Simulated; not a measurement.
# Collinear magnetic orders of MnCuPt6, part 2 of 2

Aim: find out whether MnCuPt6 carries moments, and which collinear order costs least.

Plane-wave spin-polarised DFT; first run at PBEsol; each input names its own settings.

So far, largest site moment (μB): step 2 (run 1 (ferro +)) 3.68.

In doubt: couplings from runs with rigid moments are approximate, which bears on exchange couplings and what follows from them.

## 3. Start 2: antiferro q=(0,1/2,1/2) +− (continued)

Level of this step: PBEsol; plane-wave spin-polarised DFT, collinear, default PAW files, self-consistent single point.

Site moment by atom:

```csv
atom,site moment (μB)
Mn1,3.72
Mn2,-3.72
Cu3,0.01
Cu4,-0.01
Pt5,-0.02
Pt6,0.02
Pt7,0.02
Pt8,-0.02
Pt9,0.00
Pt10,0.00
Pt11,0.00
Pt12,0.00
Pt13,0.00
Pt14,0.00
Pt15,0.00
Pt16,0.00
```

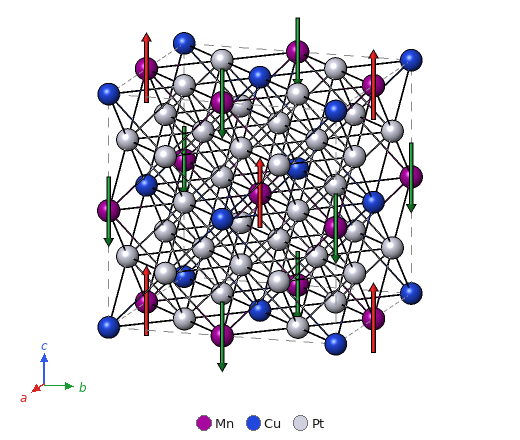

Site moment as arrows, the longest 3.72 μB. Up and down stand for the sign. Arrows give size and sign along the axis of quantisation, drawn up and down the page. The two directions have two colours. Some periodic images of atoms are drawn too.

The run ends antiferromagnetic, with moments up to 3.72 μB, 7.01 meV an atom below the first run in free energy.

## 4. Order 3, typed as antiferro q=(0,0,1/2) +−

A self-consistent run from these starting moments shows which magnetic state they lead to.

This order needs a doubled cell of 16 atoms.

This run holds the same structure in another cell (b 11.084 → 5.542 Å, c 9.599 → 11.084 Å, α 30.0 → 60.0°, β 54.7 → 60.0°).

input.yaml

```yaml
crystal:
  lattice:
    - [0.0, 3.918789, 3.918789]
    - [3.918789, 0.0, 3.918789]
    - [7.837578, 7.837578, 0.0]
  atoms:
    - { symbol: Mn, position: [0.5, 0.5, 0.25], spin: 3.5 }
    - { symbol: Mn, position: [0.5, 0.5, 0.75], spin: -3.5 }
    - { symbol: Cu, position: [0.0, 0.0, 0.0] }
    - { symbol: Cu, position: [0.0, 0.0, 0.5] }
    - { symbol: Pt, position: [0.5, 0.0, 0.0] }
    - { symbol: Pt, position: [0.5, 0.0, 0.5] }
    - { symbol: Pt, position: [0.0, 0.5, 0.25] }
    - { symbol: Pt, position: [0.0, 0.5, 0.75] }
    - { symbol: Pt, position: [0.0, 0.5, 0.0] }
    - { symbol: Pt, position: [0.0, 0.5, 0.5] }
    - { symbol: Pt, position: [0.5, 0.0, 0.25] }
    - { symbol: Pt, position: [0.5, 0.0, 0.75] }
    - { symbol: Pt, position: [0.0, 0.0, 0.25] }
    - { symbol: Pt, position: [0.0, 0.0, 0.75] }
    - { symbol: Pt, position: [0.5, 0.5, 0.0] }
    - { symbol: Pt, position: [0.5, 0.5, 0.5] }
magnetization:
  spin_polarized: true
kpoints:
  mp_grid: { grid: [8, 8, 4] }
hamiltonian:
  xc: pbesol
scf:
  occupations: { method: fermi_dirac, width: 0.1 }
  lower_state_search: "off"
checkpoint:
  write: ground.run
  compress: false
  write_wavefunctions: false
  write_every: 100000
```

Launch:

```bash
dft run input.yaml --threads 4 --pin off --max-ram 8192MiB --backend cpu --events-out ev --progress --plain --runs-dir out
```

Numbers of over 12 decimals in the logs are rounded to 6 here.

Output:

```text
[...]
Crystal: 16 atoms, lattice volume = 240.722 Å³
Basis set: ecut = 420 eV, 4759 PW (Γ)
Bands: 175, of which v1, the nominal top of the filled ones, is band 142 counted from 1 (141 counted from 0)
Symmetry: 12 space group operations
[...]
k-points: 35 of 256
[...]
Starting moments: Σ|m| = 7 μB on 2 of 16 sites
[...]
Free energy (F): -169523.923734 eV
[...]
Internal energy: -169523.452703 eV  (E = F + TS)
E sigma→0 (E₀):  -169523.688218 eV
Entropy (-TS):   -0.471031 eV (-29.439 meV/atom)
Fermi energy:    20.576259 eV
[...]
[key lines of the parts left out:]
SCF converged after 21 iterations
Magnetization: -0.0000 μB (142.0000 up, 142.0000 down)
```

Elapsed: 79 s, on 4 threads of Arm Neoverse V2, shared host; peak memory 2.4 GiB.

Site moment by atom:

```csv
atom,site moment (μB)
Mn1,3.73
Mn2,-3.73
Cu3,0.00
Cu4,0.00
Pt5,0.00
Pt6,0.00
Pt7,0.04
Pt8,-0.04
Pt9,0.00
Pt10,0.00
Pt11,0.04
Pt12,-0.04
Pt13,0.04
Pt14,-0.04
Pt15,0.00
Pt16,0.00
```

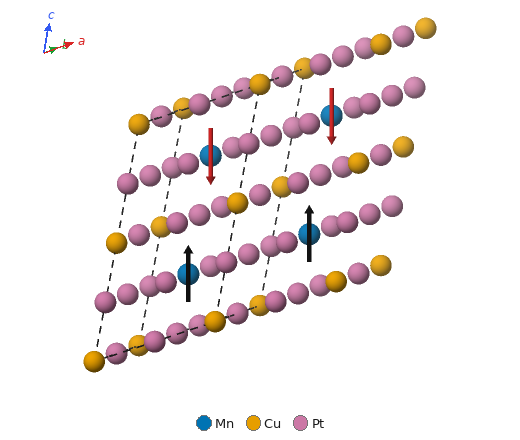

Site moment as arrows, the longest 3.73 μB. Up and down stand for the sign. Arrows give size and sign along the axis of quantisation, drawn up and down the page. The two directions have two colours. 2×1×1 cells are drawn. Some periodic images of atoms are drawn too.

The run ends antiferromagnetic, with moments up to 3.73 μB, 5.72 meV an atom below the first run in free energy.

## 5. Ranking

Lowest of the starts tried; no proof of the ground state. Ranking, by row:

```csv
typed order,final state,order kept,energy over the lowest (meV an atom),energy (meV a magnetic atom),largest moment (μB),net moment (μB a cell),atoms
"antiferro q=(0,1/2,1/2) +-",antiferromagnetic,yes,0,0,3.716,0,16
"antiferro q=(0,0,1/2) +-",antiferromagnetic,yes,1.291,10.33,3.734,0,16
ferro +,ferromagnetic,yes,7.015,56.12,3.684,4.042,8
```

## 6. Check by the couplings

Couplings from a run on the lowest state (rigid moments), for some of the shells:

```csv
pair,distance (Å),mean J (meV),range within the shell (meV)
Mn–Mn,5.54,-3.18,4.0
Mn–Mn,7.84,-0.503,0.35
```

With E = −Σ J e·e over ordered pairs, summed pair by pair out to 9.60 Å, the orders cost (meV a magnetic atom):

```csv
typed order,self-consistent,from the couplings
"antiferro q=(0,1/2,1/2) +-",0.0,0.0
"antiferro q=(0,0,1/2) +-",10.3,30.5
ferro +,56.1,78.9
```

## 7. Summary of results

| Property | Result |
| --- | --- |
| lowest state found | antiferromagnetic (typed antiferro q=(0,1/2,1/2) +−) |
| largest site moment in that state | 3.72 μB |
| net moment a cell in that state | 0 μB |
| next state | antiferromagnetic, 10.3 meV a magnetic atom higher |

Of the runs that finished, the antiferromagnetic state from the start «antiferro q=(0,1/2,1/2) +−» lies lowest, with moments up to 3.72 μB, 10 meV a magnetic atom below the next, another antiferromagnetic state. The moments on Mn change by no more than 2 % between the orders, so they keep their size. A coupling run on the lowest state with moments reads a negative rotation (-1.1 meV a cell at q = (0.10, 0.00, 0.10) of its cell, a point of a coarse mesh), so another order, collinear or not, may lie lower; for orders in the ranking the self-consistent energies outweigh this reading. The couplings rank the orders as the self-consistent runs do; the largest miss is 22.8 meV, on an order at 56.1 meV. These are free energies at a smearing of 0.1 eV.

**Limits.** Only free energies at a smearing of 0.1 eV are compared; with states at the Fermi level the differences shift at zero width. Only the starts of this study were tried; further patterns, canted and longer-period orders are not in the ranking. The cell is a computed entry of a database, at its computed volume; whether it is the phase that this substance takes at low temperature was not checked, so the results belong to this structure alone. The program's own search for lower states was off in the run that this rests on.

[Logs and program files are shortened in this print: banners, set-up blocks, solver, clock and traceback lines can be left out without a mark of their own.]

[Logs are printed without paths, hosts, clocks, repeated set-up lines and the standing remarks that a program may print on its own settings, such as how far it seeks lower states.]

[Hosts, paths, dates, database ids (printed as entryN), source tags and the programs' standing remarks are cut or masked in the printed files.]

[Where a cell is said to come from a database of computed structures, the database is the Materials Project.]
